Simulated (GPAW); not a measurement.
Consider AgCl (P2_1/m).

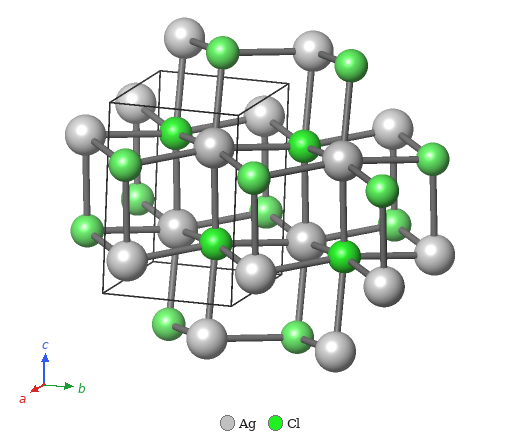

The structure (silver light grey, chlorine green). 1×2×1 cells are drawn. Some periodic images of atoms are drawn too.

```xyz
4
Lattice="3.9269 0.0000 0.0000 0.0000 4.0030 0.0000 -0.5492 0.0000 5.5724" Properties=species:S:1:pos:R:3 pbc="T T T"
Ag    2.7749    3.0023    4.3572
Ag    0.6029    1.0008    1.2152
Cl    0.7430    1.0008    4.1093
Cl    2.6347    3.0023    1.4631
```

Absorber: atom 3, with 3 Ag at 2.77 Å, 2 Ag at 2.86 Å and 1 Ag at 2.90 Å (distorted octahedral, site symmetry m). Method: GPAW, LDA, full core hole (charged cell), 8-atom cell with 5.6 Å between holes, 5×5×4 k points, dipole transitions, Gaussian full width 0.9 eV up to 4 eV, rising linearly to 3.5 eV at 25 eV.

What does the Cl K edge look like?

Main maxima up to 24 eV above the zero (height): 3.0 eV (1.47), 6.8 eV (2.46) and 17.1 eV (1.41). A K edge sees empty p states on the absorber. The total-energy difference plus the lowest empty eigenvalue puts the zero at 2824.12 eV. One term is added: -17.80 eV, since the hole is spin-paired here and a spin-polarised one costs that much less in the free atom (computed apart). The photon energy is then 2806.32 eV. The functional and the charged cell's background leave an error in such absolute values: in the free atom LDA prices this hole 9.7 eV below PBE (computed apart), and PBE is itself good to a few eV.

The Cl K spectrum (energy from the lowest empty level; intensity scaled to a mean of 1 over the first 20 eV; polarised curves are means over the symmetry-equivalent atoms):

| E (eV) | isotropic | ε ∥ x | ε ∥ y | ε ∥ z |
| --- | --- | --- | --- | --- |
| -2.0 | 0.00 | 0.00 | 0.00 | 0.00 |
| -0.5 | 0.00 | 0.00 | 0.00 | 0.00 |
| 1.0 | 0.11 | 0.12 | 0.11 | 0.11 |
| 2.5 | 1.26 | 1.51 | 1.22 | 1.06 |
| 4.0 | 0.87 | 0.53 | 0.84 | 1.24 |
| 5.5 | 1.34 | 1.35 | 1.45 | 1.21 |
| 7.0 | 2.41 | 2.61 | 2.67 | 1.95 |
| 8.5 | 0.91 | 0.83 | 0.72 | 1.16 |
| 10.0 | 0.52 | 0.44 | 0.40 | 0.71 |
| 11.5 | 0.45 | 0.44 | 0.39 | 0.53 |
| 13.0 | 0.48 | 0.49 | 0.48 | 0.48 |
| 14.5 | 0.88 | 0.98 | 0.94 | 0.73 |
| 16.0 | 1.29 | 1.28 | 1.38 | 1.22 |
| 17.5 | 1.40 | 1.34 | 1.39 | 1.45 |
| 19.0 | 1.22 | 1.19 | 1.22 | 1.24 |
| 20.5 | 1.21 | 1.16 | 1.23 | 1.24 |
| 22.0 | 1.20 | 1.21 | 1.15 | 1.25 |
| 23.5 | 1.20 | 1.26 | 1.12 | 1.21 |
| 25.0 | 1.37 | 1.42 | 1.34 | 1.34 |
| 26.5 | 1.58 | 1.64 | 1.59 | 1.52 |
| 28.0 | 1.52 | 1.53 | 1.59 | 1.45 |
| 29.5 | 1.25 | 1.20 | 1.35 | 1.20 |
| 31.0 | 1.07 | 1.01 | 1.12 | 1.08 |

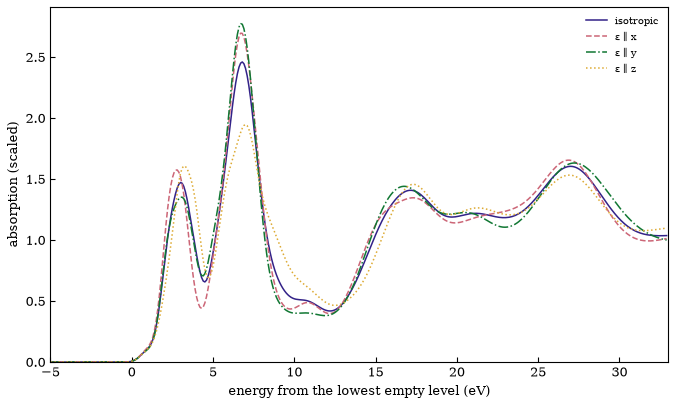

The Cl K edge.

The holes are only 5.6 Å apart, so the shape is probably not converged with cell size; no larger cell was run here. The mesh is coarse (0.28 Å⁻¹ between points), so small maxima may be mesh ripples. The structure is a computed Materials Project entry and may be a hypothetical form.

Run times and hardware (GPAW, LDA, AgCl, cutoff 430 eV), all on 4 MPI ranks of Intel Xeon Platinum 8375C at 2.90GHz (Ice Lake), shared host:

| run | atoms | k-mesh | spectrum's k-mesh | empty bands | core hole | wall time |
| --- | --- | --- | --- | --- | --- | --- |
| SCF | 4 | 6×6×5 | – | – | – | 16 s |
| core-level spectrum | 8 | 4×4×3 | 5×5×4 | 107 | FCH | 98 s |

[Banner, clock and machine lines of the logs are left out without a mark of their own.]

[Logs are printed without paths, hosts, clocks, repeated set-up lines and the standing remarks that a program may print on its own settings, such as how far it seeks lower states.]

[Hosts, paths, dates, database ids (printed as entryN), source tags and the programs' standing remarks are cut or masked in the printed files.]

[Lists of maxima count a maximum above −3 eV only where it reaches 4 % of the highest in the window and stands out from its surroundings by 2 % of it (1.5 % where it reaches 55 %); shoulders and weaker maxima are passed over, and of the rest the first, up to two pre-edge ones and the few strongest are named.]
